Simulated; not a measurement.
# CuCl: vibrational heat capacity

Nantokite (CuCl, space group F4̄3m, No. 216), with a = 5.406 Å. The phonons behind the curve were computed with PBE from force constants that density-functional perturbation theory gave on 4 × 4 × 4 wavevectors (a plane-wave cutoff of 420 eV and 12 × 12 × 12 k-points).

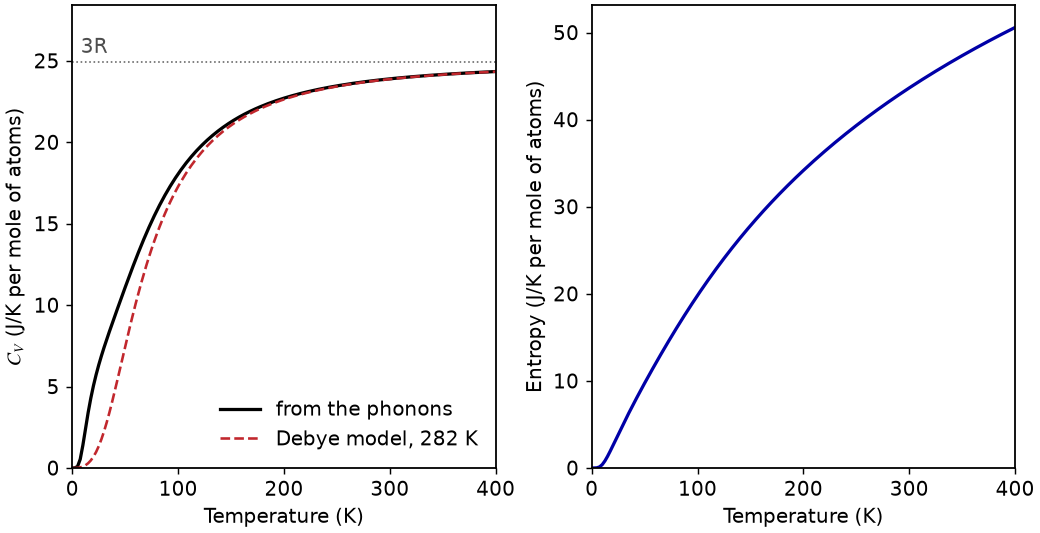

At 300 K the heat capacity is 23.9 J/K per mole of atoms, 96 % of the classical 3R = 24.9. It passes half of the classical value at 58 K. The highest phonon frequency is 244 cm⁻¹, which corresponds to 352 K: far below that temperature the stiffest modes are hardly excited. The dashed line is a Debye model with 282 K, taken from the second moment of the spectrum. It departs most near 30 K, where it is 5.1 J/K lower than the sum over the computed modes. The vibrational entropy at 300 K is 43.6 J/K per mole of atoms. The calculation is harmonic and at constant volume, so a measured heat capacity at constant pressure lies somewhat higher at high temperature.

Measured cost: 4.4 min on 4 threads of Arm Neoverse V1, shared host (DFPT phonons, PBE, CuCl, 2 atoms, k-mesh 12×12×12, cutoff 420 eV, q-mesh 4×4×4).
